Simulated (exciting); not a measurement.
Consider Li2HfO3, space group C2/m.

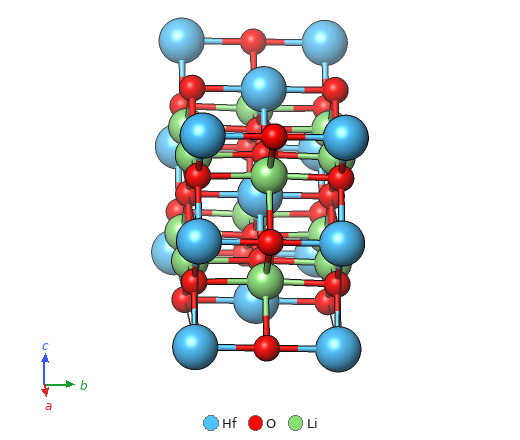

The structure (hafnium blue, oxygen red, lithium green). 1×1×2 conventional cells are drawn. Some periodic images of atoms are drawn too.

```cif
data_structure
_symmetry_space_group_name_H-M 'P 1'
_symmetry_Int_Tables_number 1
_cell_length_a 5.2567
_cell_length_b 5.2567
_cell_length_c 3.2080
_cell_angle_alpha 91.133
_cell_angle_beta 91.133
_cell_angle_gamma 47.006
_cell_volume 64.82
loop_
_atom_site_label
_atom_site_type_symbol
_atom_site_fract_x
_atom_site_fract_y
_atom_site_fract_z
_atom_site_occupancy
Hf1 Hf 0.00000 0.00000 0.00000 1
O2 O 0.14024 0.14024 0.50933 1
O3 O 0.50000 0.50000 0.00000 1
O4 O 0.85976 0.85976 0.49067 1
Li5 Li 0.34331 0.34331 0.49281 1
Li6 Li 0.65669 0.65669 0.50719 1
```

Absorber: atom 2, with 1 Li at 1.96 Å, 2 Hf at 2.10 Å and 2 Li at 2.10 Å (distorted trigonal bipyramidal, site symmetry m). Method: exciting, all-electron LAPW+lo, LDA, exchange and screened direct term (singlet BSE), 3×3×4 shifted k points, 29 conduction bands, |G+q| up to 3 bohr⁻¹, full RPA screening with nempty = 54, Lorentzian half width 0.45 eV.

Question: What does the O K spectrum look like, and is there a bound core exciton?

Bound core exciton? Yes on this mesh: the first bright state (over 5 % of the brightest) lies at -0.95 eV from the Kohn–Sham onset and at -1.32 eV from the lowest bare transition of its own mesh. Maxima (height): -0.6 eV (1.00), 4.2 eV (0.73), 5.9 eV (0.47) and 8.8 eV (0.54).

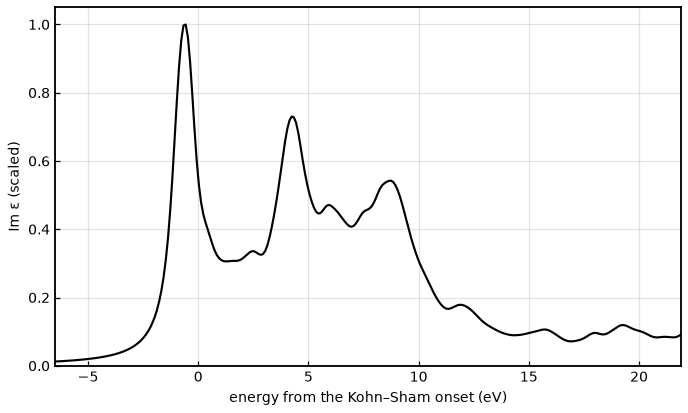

Energy from the Kohn–Sham onset, core level to the lowest empty state found on the meshes used; Im ε in relative units.

Binding energies aren't converged on 36 k points, and fine structure above the first lines is partly noise of the mesh. The kernel cutoff is low for a compact core orbital, so the effect of exchange is a lower bound. The zero comes from the unshifted 4×4×4 ground-state mesh; it is exact only where the band minimum lies on that mesh. The structure is a Materials Project entry, computed there, and may be a hypothetical form.

Wall times in the study that this comes from, which may hold more runs than are used here (exciting, LDA, LAPW, Li2HfO3, 6 atoms), on shared hosts:

| run | k-mesh | empty bands | hardware | runs | wall time |
| --- | --- | --- | --- | --- | --- |
| SCF | 4×4×4 | – | 4 MPI ranks of Arm Neoverse V1 | 2 | 96 s to 1.8 min each |
| core-level BSE | 3×3×4 | 29 | 4 MPI ranks of Arm Neoverse V1 | 1 | 16 min |
| core-level BSE, from stored matrix elements | 3×3×4 | 29 | 4 MPI ranks of Arm Neoverse V1 | 1 | 7.9 min |
| independent-particle core spectrum, from stored matrix elements | 3×3×4 | 29 | 4 threads of Arm Neoverse V1 | 1 | 3 s |
| core-level BSE without the direct term, from stored matrix elements | 3×3×4 | 29 | 4 threads of Arm Neoverse V1 | 1 | 7.5 s |
| core-level BSE without exchange, from stored matrix elements | 3×3×4 | 29 | 4 threads of Arm Neoverse V1 | 1 | 7.5 s |
| SCF (altered settings) | 4×4×4 | – | 4 MPI ranks of Arm Neoverse V1 | 1 | 81 s |
| core-level BSE (altered settings) | 3×3×4 | 29 | 4 MPI ranks of Arm Neoverse V1 | 1 | 7.6 min |

Each time is that of one step. Some steps read the files of earlier runs, which need not all be listed here.

[Banner, clock and machine lines of the logs are left out without a mark of their own.]

[Logs are printed without paths, hosts, clocks, repeated set-up lines and the standing remarks that a program may print on its own settings, such as how far it seeks lower states.]

[Hosts, paths, dates, database ids (printed as entryN), source tags and the programs' standing remarks are cut or masked in the printed files.]
